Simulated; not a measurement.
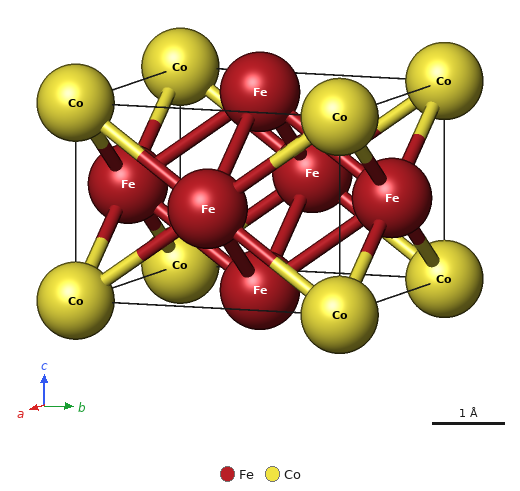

*The input geometry (ball-and-stick view of the cell of the calculation, seen slightly off an axis).*

Near neighbours in the crystal (not all of them lie inside the picture): Fe has 8 Fe at 2.43 Å; Fe has 4 Co at 2.43 Å and 4 Fe at 2.43 Å; Co has 8 Fe at 2.43 Å.

**Single-point calculation of Fe₃Co**

The run: single-point calculation of Fe₃Co (P4/mmm, 4 atoms in the cell). Method and program: DFT PBEsol, scalar-relativistic, plane waves, PAW, PAW set soft_1, spin-polarised.

The structure derives from a Materials Project entry. Figures and captions count atoms from 1; the log counts them from 0 in places.

Log
```
Warning: [file] the record states the generating functional pbe (its physics header spells it `PBE`), which answers neither for hamiltonian.xc's functional nor for the pbesol family's — results may be inconsistent (PPs are generated against a specific XC)
Warning: [file] the record states the generating functional pbe (its physics header spells it `PBE`), which answers neither for hamiltonian.xc's functional nor for the pbesol family's — results may be inconsistent (PPs are generated against a specific XC)
Engine: dft, x86_64-unknown-linux-gnu
Pseudopotentials: kind: paw
Pseudopotential: Fe, paw, valence charge 16, recommended cutoff 420 eV (normal), [file]
Pseudopotential: Co, paw, valence charge 17, recommended cutoff 420 eV (normal), [file]
Functional definition: PBEsol
  exchange = pbesol_x
  correlation = pbesol_c
Crystal: 4 atoms, lattice volume = 43.913 Å³
Basis set: ecut = 520 eV, 1187 PW (Γ), exchange–correlation on 60×60×48 points (8 copies of the dense FFT grid, shifted against one another)
Bands: 46, of which v1, the nominal top of the filled ones, is band 33 counted from 1 (32 counted from 0)
Symmetry: 16 space group operations
Space group: P4/mmm (ITA 123), of the structure as read, at distance tolerance 3.5e-5 Å
Magnetic group: BNS 123.339 (UNI 999), of the structure as read, at distance tolerance 3.5e-5 Å
k-points: 168 of 1400
Non-local potential: Fe, projectors of the file, l = 0: 3, l = 1: 2, l = 2: 3, l = 3: 1
Non-local potential: Co, projectors of the file, l = 0: 3, l = 1: 2, l = 2: 3, l = 3: 1
PAW form: soft (Blöchl's): semilocal exchange-correlation on the pseudo side does not see the compensation charge
PAW frozen core: Fe, regenerated for the run's functional, and the local potential with it (the file was generated under x = pbe(κ = 0.804, μ = 0.2195149727645171), c = pbe(β = 0.06672455060314922))
PAW frozen core: Co, regenerated for the run's functional, and the local potential with it (the file was generated under x = pbe(κ = 0.804, μ = 0.2195149727645171), c = pbe(β = 0.06672455060314922))
PAW one-centre angular grid: Fe, 590 points (default); XC on 64 Gauss nodes
PAW one-centre angular grid: Co, 590 points (default); XC on 64 Gauss nodes
Initial density: superposition of atomic densities (chi_scale 0.1, normalization cell)
Starting moments: Σ|m| = 10.05 μB on 4 of 4 sites
Initial wavefunctions: pseudopotential atomic-orbital guess
Functional: x = pbesol(κ = 0.804, μ = 0.12345679012345678), c = pbesol(β = 0.046)
SCF iter   1: F=—  HF=-18439.645005 eV  |F-HF|=—  |Δ(HF+E_count)|=         —  Δρ=7.66e-2 (↑7.44e-2 ↓7.66e-2)  dr2=5.89e0  dr2_m=3.48e-1  M=8.701 μB ∫|m|=8.809 μB  β_m=0.30  ethr=3.10e-3  ⟨swp⟩=5.2  Hψ=49017  notcnv=0  defer=246
Mixer restart at iter 1: flushing history
preconditioner: auto → Kerker (q_TF=auto, 2.913 Å⁻¹)  [metal: Δε(μ)=0.003 eV  Ē_g=8.816 eV  σ=0.150 eV  W_gap=0.01  n_scr=18 (ndim 8)  ℏωp=32.2 eV  f_vac=0.000  D(μ)=3.26/eV (n_scr^D=38)]
spin=Collinear: Kerker preconditioning applied to the charge; magnetization (m = ρ↑ − ρ↓) channel mixes plain (no charge-response kernel on spin).
SCF iter   2: F=—  HF=-18437.344249 eV  |F-HF|=—  |Δ(HF+E_count)|=    2.30e0  Δρ=4.05e-2 (↑1.75e-2 ↓4.05e-2)  dr2=6.16e-1  dr2_m=2.04e-1  M=9.081 μB ∫|m|=9.262 μB  β_m=0.35  ethr=3.10e-3  ⟨swp⟩=2.9  Hψ=27990  notcnv=0  defer=1520
SCF iter   3: F=—  HF=-18438.256820 eV  |F-HF|=—  |Δ(HF+E_count)|=   9.13e-1  Δρ=2.00e-2 (↑2.00e-2 ↓1.99e-2)  dr2=5.66e-2  dr2_m=1.24e-1  M=9.151 μB ∫|m|=9.412 μB  β_m=0.63  ethr=9.48e-4  ⟨swp⟩=2.0  Hψ=19151  notcnv=0  defer=1524
SCF iter   4: F=—  HF=-18439.460926 eV  |F-HF|=—  |Δ(HF+E_count)|=    1.20e0  Δρ=1.92e-2 (↑1.92e-2 ↓1.55e-2)  dr2=2.52e-1  dr2_m=2.21e-2  M=9.075 μB ∫|m|=9.436 μB  β_m=0.66  ethr=8.71e-5  ⟨swp⟩=2.5  Hψ=28668  notcnv=0  defer=1526
SCF iter   5: F=—  HF=-18439.626427 eV  |F-HF|=—  |Δ(HF+E_count)|=   1.66e-1  Δρ=1.41e-2 (↑1.41e-2 ↓3.69e-3)  dr2=9.11e-2  dr2_m=1.25e-2  M=9.073 μB ∫|m|=9.464 μB  β_m=0.65  ethr=8.71e-5  ⟨swp⟩=2.2  Hψ=30959  notcnv=0  defer=1538
SCF iter   6: F=—  HF=-18439.659794 eV  |F-HF|=—  |Δ(HF+E_count)|=   3.34e-2  Δρ=2.45e-3 (↑2.45e-3 ↓1.36e-3)  dr2=2.36e-3  dr2_m=9.35e-4  M=9.011 μB ∫|m|=9.416 μB  β_m=0.83  ethr=8.71e-5  ⟨swp⟩=2.3  Hψ=26183  notcnv=0  defer=1539
SCF iter   7: F=—  HF=-18439.662723 eV  |F-HF|=—  |Δ(HF+E_count)|=   2.93e-3  Δρ=1.18e-3 (↑1.18e-3 ↓9.12e-4)  dr2=1.24e-3  dr2_m=1.22e-4  M=9.007 μB ∫|m|=9.423 μB  β_m=0.79  ethr=3.63e-6  ⟨swp⟩=2.0  Hψ=22817  notcnv=0  defer=1539
SCF iter   8: F=—  HF=-18439.662557 eV  |F-HF|=—  |Δ(HF+E_count)|=   1.66e-4  Δρ=5.71e-4 (↑4.42e-4 ↓5.71e-4)  dr2=3.94e-4  dr2_m=5.41e-6  M=9.002 μB ∫|m|=9.418 μB  β_m=0.68  ethr=1.92e-6  ⟨swp⟩=2.0  Hψ=22025  notcnv=0  defer=1540
SCF iter   9: F=—  HF=-18439.662472 eV  |F-HF|=—  |Δ(HF+E_count)|=   8.44e-5  Δρ=2.55e-4 (↑2.55e-4 ↓2.02e-4)  dr2=4.73e-5  dr2_m=4.37e-6  M=9.002 μB ∫|m|=9.417 μB  β_m=0.74  ethr=6.06e-7  ⟨swp⟩=2.2  Hψ=21410  notcnv=0  defer=1539
SCF iter  10: F=—  HF=-18439.662504 eV  |F-HF|=—  |Δ(HF+E_count)|=   3.14e-5  Δρ=2.07e-4 (↑8.67e-5 ↓2.07e-4)  dr2=2.22e-5  dr2_m=2.46e-6  M=9.001 μB ∫|m|=9.417 μB  β_m=0.87  ethr=7.28e-8  ⟨swp⟩=2.1  Hψ=19462  notcnv=0  defer=1539
SCF iter  11: F=—  HF=-18439.662508 eV  |F-HF|=—  |Δ(HF+E_count)|=   4.18e-6  Δρ=8.88e-5 (↑8.74e-5 ↓8.88e-5)  dr2=7.88e-6  dr2_m=7.66e-7  M=9.000 μB ∫|m|=9.416 μB  β_m=0.93  ethr=3.42e-8  ⟨swp⟩=2.0  Hψ=20426  notcnv=0  defer=1539
SCF iter  12: F=—  HF=-18439.662507 eV  |F-HF|=—  |Δ(HF+E_count)|=   5.77e-7  Δρ=2.87e-5 (↑2.16e-5 ↓2.87e-5)  dr2=6.74e-7  dr2_m=6.32e-8  M=9.001 μB ∫|m|=9.416 μB  β_m=0.97  ethr=1.21e-8  ⟨swp⟩=2.0  Hψ=20753  notcnv=0  defer=1539
SCF iter  13: F=—  HF=-18439.662507 eV  |F-HF|=—  |Δ(HF+E_count)|=   2.47e-8  Δρ=2.33e-5 (↑1.26e-5 ↓2.33e-5)  dr2=3.86e-7  dr2_m=2.00e-8  M=9.001 μB ∫|m|=9.416 μB  β_m=0.82  ethr=1.04e-9  ⟨swp⟩=2.3  Hψ=20308  notcnv=0  defer=1539
SCF iter  14: F=—  HF=-18439.662507 eV  |F-HF|=—  |Δ(HF+E_count)|=   1.93e-8  Δρ=2.66e-6 (↑1.99e-6 ↓2.66e-6)  dr2=4.82e-9  dr2_m=5.29e-10  M=9.000 μB ∫|m|=9.416 μB  β_m=0.91  ethr=5.93e-10  ⟨swp⟩=1.8  Hψ=18468  notcnv=0  defer=1539
SCF iter  15: F=-18439.662507 eV  HF=-18439.662507 eV  |F-HF|=8.83e-9  |Δ(HF+E_count)|=   1.27e-9  Δρ=3.79e-6 (↑9.86e-7 ↓3.79e-6)  dr2=9.47e-9  dr2_m=8.13e-10  M=9.000 μB ∫|m|=9.416 μB  ethr=7.41e-12  ⟨swp⟩=10.3  Hψ=99699  notcnv=0
SCF 1 converged in 15 iterations: F = -18439.662507 eV  dr2 = 9.47e-9
  greatest PAW one-centre occupation: 1.001 electrons in one spin orbital (limit 2), on the Co atom at site 3 (counted from 0), in its partial waves of l = 1
```

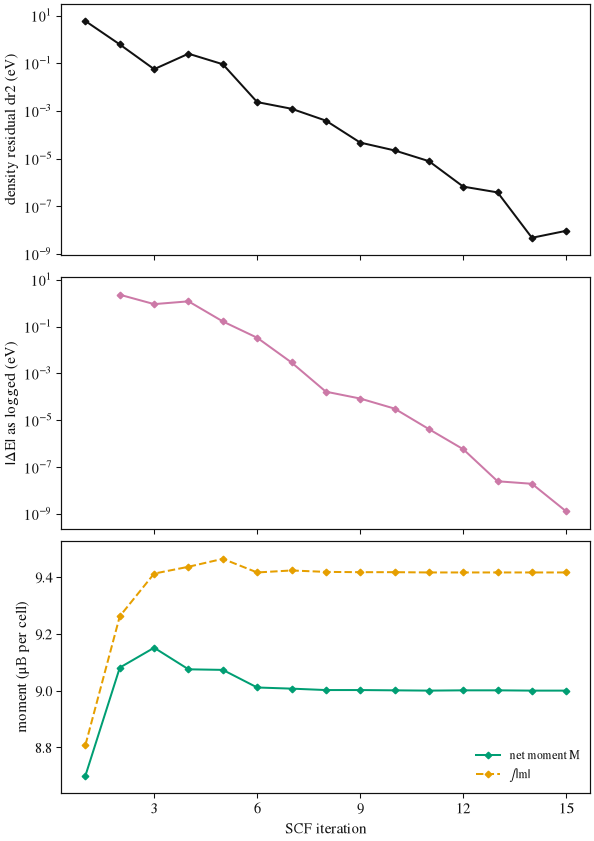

*Convergence of the self-consistent field: density residual dr2, size of the energy change and magnetic moment against the SCF iteration.*

The residual comes down, with one marked jump up, by a factor of about 4, at step 4. The net moment goes from 8.7 to 9.0 μB per cell.

```
SCF converged after 15 iterations
Magnetization: 9.0005 μB (37.0002 up, 27.9998 down)
Absolute magnetization: 9.4187 μB (∫|ρ↑−ρ↓|, with the PAW one-centre terms)
Spin contamination: 0.1383 ħ² per cell (⟨S²⟩ above its minimum at these occupations)
Per-site moments (μB) at R_I (Å): [(2.261528328550403, 1.0003322485855846), (2.544610395887573, 1.0003322485855846), (2.5446103958875725, 1.0003322485855846), (1.788465581735043, 1.0003322485855846)]
Free energy (F): -18439.662507 eV
Harris-Foulkes:  -18439.662507 eV  (|F-HF|=8.83e-9)
Internal energy: -18439.635367 eV  (E = F + TS)
E sigma→0 (E₀):  -18439.648937 eV
Entropy (-TS):   -0.027140 eV (-6.785 meV/atom)
Fermi energy:    19.027313 eV
--- Per-component energies (eV) ---
  E_band       = -857.309458
  E_kinetic    = 1285.207374
  E_local      = -8889.446812  (includes V_loc(G=0)·N_el)
  E_nonlocal   = 1310.673160
  E_hartree    = 3753.743465
  E_xc         = -422.714858
  E_vxc        = -545.452138  (∫ρ·V_xc dr)
  E_paw        = -5591.110465  (= ΣΔE_a)
  E_vpaw       = -1525.777680  (= ΣTr[D̂ρ^β])
  E_aug_tail   = -0.002756  (compensation charges beyond the density's cutoff)
  E_ewald      = -9886.710501
  E_core_change = 0.726026  (= ΣΔE_core)
  E_smearing   = -0.027140  (= −TS)
  E_closure    = -0.000000  (closes the sum)
  Σ components = -18439.662507   (vs F -18439.662507, Δ=0.00e0)
--- Forces (eV/Å), atoms counted from 1 ---
  atom   1  Fe     0.00000000     0.00000000     0.00000000
  atom   2  Fe    -0.00000000     0.00000000     0.00000000
  atom   3  Fe     0.00000000     0.00000000     0.00000000
  atom   4  Co     0.00000000     0.00000000     0.00000000
  max |Σ_I F_I| component: 1.14e-28 eV/Å
--- Stress (GPa, compression-positive) ---
        0.058912       0.000000       0.000000
        0.000000       0.058912       0.000000
        0.000000       0.000000       0.053670
  P = ⅓ Tr σ = 0.0572 GPa (0.572 kbar)
--- Band table (eV; the first three rows and the last of 336) ---
  k-point 0 ↑: bands = ["-76.9547", "-69.1138", "-69.0943", "-68.6616", "-40.3513", "-40.3459", "-40.3459", "-35.3702", "-35.3702", "-35.2803", "-35.2803", "-35.2680", "-35.2290", "-34.7744", "-34.7744", "-34.7707", "9.9653", "13.5493", "13.6677", "13.7236", "13.7547", "15.2088", "15.2088", "16.2831", "16.3354", "16.3354", "17.3593", "17.4253", "17.6870", "17.8469", "17.8738", "18.0008", "18.6623", "18.6623", "18.8299", "19.0861", "19.0861", "19.2517", "19.2517", "26.0750", "26.1922", "28.6359", "28.6359", "28.8310", "34.5369", "34.6441"]
  k-point 1 ↑: bands = ["-76.9545", "-69.1131", "-69.0939", "-68.6616", "-40.3536", "-40.3455", "-40.3455", "-35.3685", "-35.3685", "-35.2780", "-35.2780", "-35.2706", "-35.2327", "-34.7779", "-34.7779", "-34.7760", "10.0746", "13.6195", "13.7441", "13.7704", "13.8065", "15.1975", "15.1975", "16.3134", "16.3328", "16.3328", "17.3734", "17.3958", "17.6983", "17.8489", "17.8919", "17.9830", "18.1823", "18.1823", "18.7609", "18.7609", "18.7973", "20.0597", "20.0597", "26.0890", "26.2054", "28.0639", "28.8453", "28.8453", "34.5659", "35.1923"]
  k-point 2 ↑: bands = ["-76.9540", "-69.1112", "-69.0930", "-68.6617", "-40.3601", "-40.3442", "-40.3442", "-35.3641", "-35.3641", "-35.2778", "-35.2706", "-35.2706", "-35.2432", "-34.7909", "-34.7883", "-34.7883", "10.3977", "13.8139", "13.9089", "13.9577", "13.9631", "15.1681", "15.1681", "16.3283", "16.3283", "16.4028", "17.2969", "17.4132", "17.4706", "17.4706", "17.7300", "17.8544", "17.9419", "17.9443", "18.4861", "18.4861", "18.7013", "21.0823", "21.0823", "26.1377", "26.2518", "26.4198", "29.4447", "29.4447", "34.6554", "35.2117"]
  k-point 167 ↓: bands = ["-74.7539", "-66.1148", "-66.1148", "-66.0111", "-38.2635", "-38.2085", "-38.2085", "-32.6337", "-32.5406", "-32.5406", "-32.3972", "-32.3264", "-32.3159", "-32.1427", "-32.1427", "-32.1024", "14.8759", "14.9474", "14.9474", "15.0019", "16.7841", "16.9889", "16.9889", "17.1838", "19.1694", "19.3451", "19.3451", "19.5191", "19.7258", "19.7471", "20.2726", "20.2726", "20.6624", "20.8470", "20.8470", "20.8908", "21.1688", "21.5105", "21.5105", "21.8011", "27.3847", "27.7043", "27.7043", "27.9249", "37.1299", "37.2042"]
--- Löwdin populations: 4 sites ---
  site symbol       q [e]    m [muB]
     0     Fe     15.8278     2.3177
     1     Fe     15.7557     2.5996
     2     Fe     15.7557     2.5996
     3     Co     16.7239     1.7605
  spilling = 0.014414 (of n_electrons = 65.000000)
```

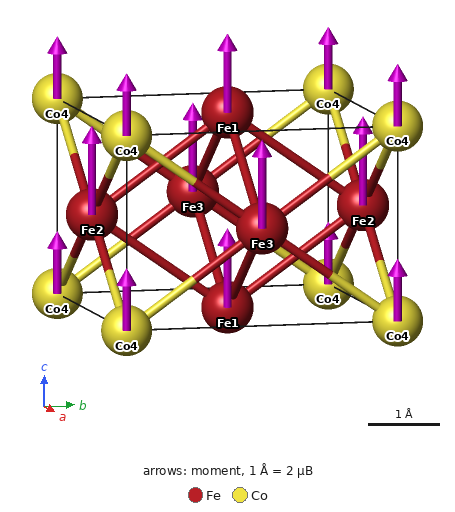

*Magnetic moments of the sites as pink arrows (ball-and-stick view of the cell of the calculation, seen slightly off an axis; atoms are numbered from 1 in the order of the input); small moments hardly show. The run is collinear, so the axis drawn is arbitrary.*

Site moments: Fe2, Fe3 (2.54 μB); Fe1 (2.26 μB); Co4 (1.79 μB). They are counted near the atoms and needn't add up to the moment of the cell.

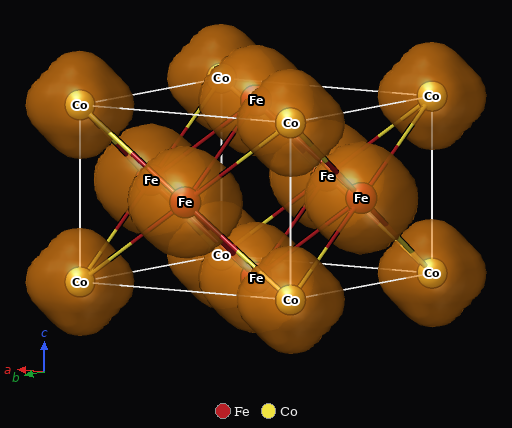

*Isosurfaces of the spin density (up minus down) at +0.15 (orange) and −0.15 e/Å³ (purple), seen at an oblique angle. Sticks mark near contacts. The outline is the cell set on symmetry axes.*

The cell of the calculation (4 atoms) carries 9.0 μB net. Only one sign reaches the isovalue. The fields are those of the smooth PAW valence density.

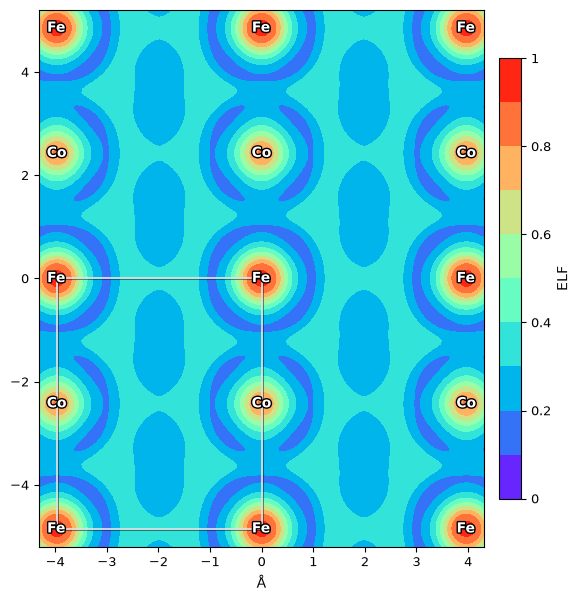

*Electron localisation function on the (101̄) plane of the conventional cell.*

Atoms in the plane: Fe and Co. Fe–Co (2.43 Å): the ELF is about 0.25 at the midpoint; no localised pair between them. The strong features right at Fe and Co lie inside the PAW spheres (semicore, d or f shells) and say nothing about bonding.

The run was set up as follows.

The input
```yaml
crystal:
  lattice:
    - [3.9667863457, 0.0, 0.0]
    - [0.0, 3.9667863457, 0.0]
    - [0.0, 0.0, 2.7907050863]
  atoms:
    - { symbol: Fe, position: [0.5, 0.5, 0.0], spin: 2.48 }
    - { symbol: Fe, position: [0.5, 0.0, 0.5], spin: 2.8 }
    - { symbol: Fe, position: [0.0, 0.5, 0.5], spin: 2.8 }
    - { symbol: Co, position: [0.0, 0.0, 0.0], spin: 1.97 }
basis:
  ecutwfc: 520.0
kpoints:
  mp_grid: { grid: [10, 10, 14] }
hamiltonian:
  xc: pbesol
  pseudopotentials: { kind: paw, paw: { folder: soft_1 } }
scf:
  occupations: { method: gaussian, width: 0.15 }
output:
  forces: true
  stress: true
  eigenvalues: true
  populations: true
  write_density: true
  write_potential: true
  elf: true
  volumetric_format: npy
magnetization:
  spin_polarized: true
```

Command:
```bash
dft run input.yaml --threads 4 --pin off --max-ram 8192MiB --backend cpu --events-out ev --progress --plain --runs-dir out
```

Results in brief

- outcome: converged
- space group (tolerance 0.01 Å): P4/mmm (123)
- electrons treated: 65
- free energy: −18439.6625 eV
- Fermi energy: 19.027 eV
- gap on the k-point mesh: none (metallic)
- net moment of the cell: 9.00 μB
- integrated absolute moment: 9.42 μB
- pressure: 0.06 GPa
- largest force (length of the vector): under 0.001 eV/Å
- hardware: 4 threads of Intel Xeon (Sapphire Rapids), 32 GiB of memory available, shared host
- wall time: 16 s (CPU time 62 s)
- peak memory: 1 GiB

Remarks

The electronic state found may not be the lowest one. Warnings of the run: the PAW datasets were made with another functional.
